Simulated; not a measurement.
## Cost against accuracy in the optics of CdSe

Settings are changed, step by step, from a base run on CdSe.

Main program and level: unnamed code; DFT, PBE, plane-wave PAW, default files, scalar-relativistic, independent-particle optical response without local fields.

### 1. The starting structure

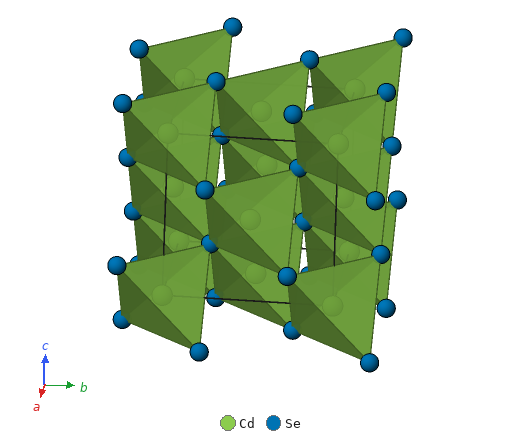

The starting structure, seen slightly off an axis (cadmium green, selenium blue). This picture shows the conventional cell, with its axes. Some periodic images of atoms are drawn too.

### 2. Spectrum

With the density converged, the vertical transitions are summed over the zone.

File input.yaml:

```yaml
crystal:
  lattice:
    - [0.0, 3.0702711986, 3.0702711986]
    - [3.0702711986, 0.0, 3.0702711986]
    - [3.0702711986, 3.0702711986, 0.0]
  atoms:
    - { symbol: Cd, position: [0.0, 0.0, 0.0] }
    - { symbol: Se, position: [0.25, 0.25, 0.25] }
kpoints:
  mp_grid: { grid: [6, 6, 6] }
scf:
  occupations: { method: fixed }
hamiltonian:
  xc: pbe
  pseudopotentials: { kind: paw }
output:
  optics:
    e_range: [0, 20]
    de: 0.05
    sigma: 0.1
    nscf_kmesh: { grid: [8, 8, 8] }
    bands: { spectra_wanted_up_to: 20 }
```

Launch:

```bash
dft run input.yaml --threads 4 --pin off --max-ram 8192MiB --backend cpu --events-out ev --progress --plain --runs-dir out
```

Numbers of over 12 decimals in the logs are rounded to 6 here.

The log of the run:

```text
[...]
Crystal: 2 atoms, lattice volume = 57.884 Å³
Basis set: ecut = 420 eV, 1139 PW (Γ)
Bands: 22, of which v1, the nominal top of the filled ones, is band 18 counted from 1 (17 counted from 0)
[...]
Space group: F-43m (ITA 216), of the structure as read, at distance tolerance 3.9e-5 Å
k-points: 16 of 216 (time reversal used)
[...]
preconditioner: auto → none  [insulator: Δε(μ)=0.536 eV  Ē_g=12.030 eV  n_scr=14 (ndim 8)  ℏωp=20.7 eV  f_vac=0.215  ε∞_Penn≈4.0]
[...]
SCF 1 converged in 8 iterations: F = -13724.786129 eV  dr2 = 1.27e-12
[...]
SCF converged after 8 iterations
Free energy (F): -13724.786129 eV
[...]
Fermi energy:    7.074211 eV
[...]
(head of the table of spectra)
# eps_inf(xx yy zz) = 8.307376 8.307376 8.307376
# eps_inf_bands = all
# eps_inf_summed_bands(xx yy zz) = 8.225821 8.225821 8.225821
# eps_inf_completed(xx yy zz) = 8.307376 8.307376 8.307376
# k_sum = mesh_cells
# eps2_relative_error = 0.0020
# eps_inf_relative_error = 0.0038
# f_sum_n_eff(xx yy zz) = 14.999046 14.999046 14.999046 of n_electrons = 36.000000
# f_sum_n_eff_momentum_only(xx yy zz) = 10.678792 10.678792 10.678792
# n_bands = 46
# n_bands_set_by = photon_energy
# valid_up_to_ev = 31.339539
# evaluated_top_ev = 136.850000
# all_electron_strengths = true
# band_completion = completed
# lanczos_steps = 6
# wanted_up_to_ev = 20.000000
# change_inside_cells = 0.0006 (estimated)
```

Elapsed: 12 s, on 4 threads of Arm Neoverse V1, shared host; peak memory 0.73 GiB.

Numbers from this step:

```
electronic dielectric constant ε∞, mean over x, y and z (by symmetry where fewer were run)                                                          : 8.307
absorption onset, first axis (α over 10⁴ cm⁻¹, or the direct gap if that lies higher)                                                               : 0.6313 eV
main peak of Im epsilon, first axis                                                                                                                 : 5.142 eV
centre of weight of the strongest loss peak in the window                                                                                           : 14.82 eV
photocurrent from vertical transitions in a film 500 nm thick on a perfect mirror (two passes), AM1.5G, no front reflection, all carriers collected : 60.99 mA/cm²
least direct gap on the mesh                                                                                                                        : 0.5485 eV
bands summed                                                                                                                                        : 46
spectra valid up to                                                                                                                                 : 31.34 eV
program's estimate of the k-sum error in Im epsilon                                                                                                 : 0.2 %
electrons in the f-sum                                                                                                                              : 15.00
```

The Im ε, any direction has structure finer than the step of the table below, so its rows give means over 2 eV, whole bins alone (the curve runs from 0 to 20 eV). Peaks (eV: height): 3.1: 7.59, 5.2: 12.4, 6.7: 8.84.

Im ε, any direction against photon energy; means over each step:

| photon energy (eV) | Im ε, any direction |
| --- | --- |
| 2 | 2.73 |
| 4 | 6.01 |
| 6 | 7.75 |
| 8 | 4.12 |
| 10 | 1.47 |
| 12 | 0.927 |
| 14 | 0.831 |
| 16 | 0.562 |
| 18 | 0.395 |

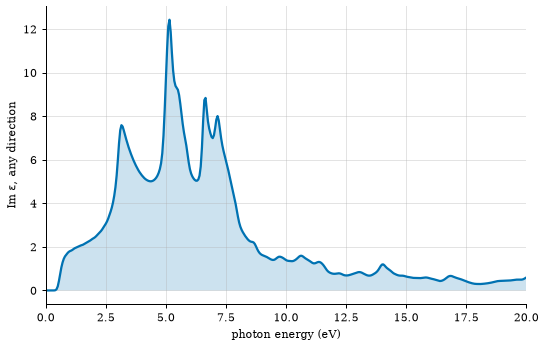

Im ε, any direction against photon energy.

### 3. Spin-orbit coupling

Spin-orbit coupling splits p, d and f bands, most on heavy atoms, and doubles the states to solve for.

This step: DFT, PBE, plane-wave PAW, default files, with spin-orbit coupling, independent-particle optical response without local fields.

Edit input.yaml of step 2 so:

```diff
@@ -14,3 +14,6 @@
   xc: pbe
-  pseudopotentials: { kind: paw }
+  pseudopotentials: { kind: paw_fr }
+magnetization:
+  noncollinear: true
+  spin_orbit: true
 output:
```

The log of the run:

```text
[...]
Crystal: 2 atoms, lattice volume = 57.884 Å³
Basis set: ecut = 420 eV, 1139 PW (Γ)
Bands: 44, of which v1, the nominal top of the filled ones, is band 36 counted from 1 (35 counted from 0)
[...]
k-points: 16 of 216 (time reversal used)
[...]
SCF 1 converged in 10 iterations: F = -13727.639904 eV  dr2 = 2.69e-13
[...]
SCF converged after 10 iterations
Magnetization: |M| = 0.0000 μB,  M = (+0.0000, +0.0000, +0.0000) μB
[...]
Free energy (F): -13727.639904 eV
[...]
Fermi energy:    7.194342 eV
[...]
(head of the table of spectra)
# eps_inf(xx yy zz) = 8.446657 8.446657 8.446657
# eps_inf_bands = all
# eps_inf_summed_bands(xx yy zz) = 8.363275 8.363275 8.363275
# eps_inf_completed(xx yy zz) = 8.446657 8.446657 8.446657
# k_sum = mesh_cells
# eps2_relative_error = 0.0018
# eps_inf_relative_error = 0.0038
# f_sum_n_eff(xx yy zz) = 14.876214 14.876214 14.876214 of n_electrons = 36.000000
# f_sum_n_eff_momentum_only(xx yy zz) = 10.631634 10.631634 10.631634
# n_bands = 91
# n_bands_set_by = photon_energy
# valid_up_to_ev = 31.251937
# evaluated_top_ev = 136.800000
# all_electron_strengths = true
# band_completion = completed
# lanczos_steps = 6
# wanted_up_to_ev = 20.000000
# change_inside_cells = 0.0005 (estimated)
```

Run time: 80 s. Hardware: 4 threads; peak memory 1.5 GiB; 5.2 min of CPU time.

Read-outs, printed or worked out from the files:

```
electronic dielectric constant ε∞, mean over x, y and z (by symmetry where fewer were run)                                                          : 8.447
absorption onset, first axis (α over 10⁴ cm⁻¹, or the direct gap if that lies higher)                                                               : 0.5762 eV
main peak of Im epsilon, first axis                                                                                                                 : 5.141 eV
centre of weight of the strongest loss peak in the window                                                                                           : 14.77 eV
photocurrent from vertical transitions in a film 500 nm thick on a perfect mirror (two passes), AM1.5G, no front reflection, all carriers collected : 62.51 mA/cm²
least direct gap on the mesh                                                                                                                        : 0.4302 eV
bands summed                                                                                                                                        : 91
spectra valid up to                                                                                                                                 : 31.25 eV
program's estimate of the k-sum error in Im epsilon                                                                                                 : 0.18 %
electrons in the f-sum                                                                                                                              : 14.88
```

The Im ε has structure finer than the step of the table below, so its rows give means over 2 eV, whole bins alone (the curve runs from 0 to 20 eV). Peaks (eV: height): base run 3.1: 7.59, 5.2: 12.4, 6.7: 8.84; spin-orbit coupling 3.2: 7.17, 5.2: 12.5, 6.6: 9.07.

The runs together. Im ε against photon energy; means over each step:

| photon energy (eV) | base run | spin-orbit coupling |
| --- | --- | --- |
| 2 | 2.73 | 2.79 |
| 4 | 6.01 | 5.97 |
| 6 | 7.75 | 7.79 |
| 8 | 4.12 | 4.04 |
| 10 | 1.47 | 1.49 |
| 12 | 0.927 | 0.922 |
| 14 | 0.831 | 0.824 |
| 16 | 0.562 | 0.571 |
| 18 | 0.395 | 0.401 |

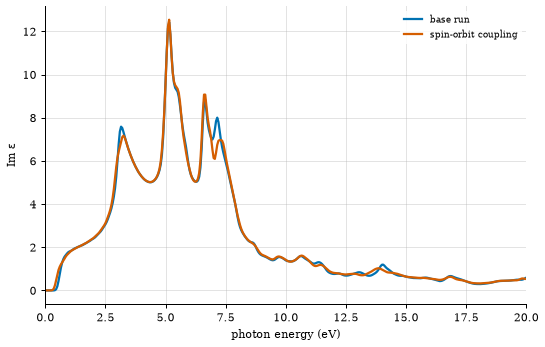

Im ε against photon energy.

ε∞ goes from 8.31 to 8.45, the least direct gap goes from 0.548 to 0.430 eV, the onset goes from 0.631 to 0.576 eV and the main peak stays at 5.14 eV, at 6.8 times the base run's time.

### 4. Results

```json
{
  "electronic dielectric constant ε∞, mean over x, y and z (by symmetry where fewer were run) (independent particles)": "8.31",
  "absorption onset, first axis (α over 10⁴ cm⁻¹, or the direct gap if that lies higher)": "0.631 eV",
  "main peak of Im epsilon, first axis": "5.14 eV",
  "centre of weight of the strongest loss peak in the window, first axis": "14.8 eV",
  "photocurrent from vertical transitions in a film 500 nm thick on a perfect mirror (two passes), AM1.5G, no front reflection, all carriers collected": "61.0 mA/cm²"
}
```

In words: ε∞ moves in “spin-orbit coupling” (+2 %). The absorption coefficient passes 10⁴ cm⁻¹ at 0.63 eV, in the infrared, so it absorbs across the visible. Excitons and phonon-assisted transitions are missing, and so are local fields; PBE gaps are as a rule too small, which pulls the onset down and ε∞ up. In the base run ε includes the program's bounded estimate of what the bands above those summed add.

[Logs are printed without paths, hosts, clocks, repeated set-up lines and the standing remarks that a program may print on its own settings, such as how far it seeks lower states.]

[Hosts, paths, dates, database ids (printed as entryN), source tags and the programs' standing remarks are cut or masked in the printed files.]
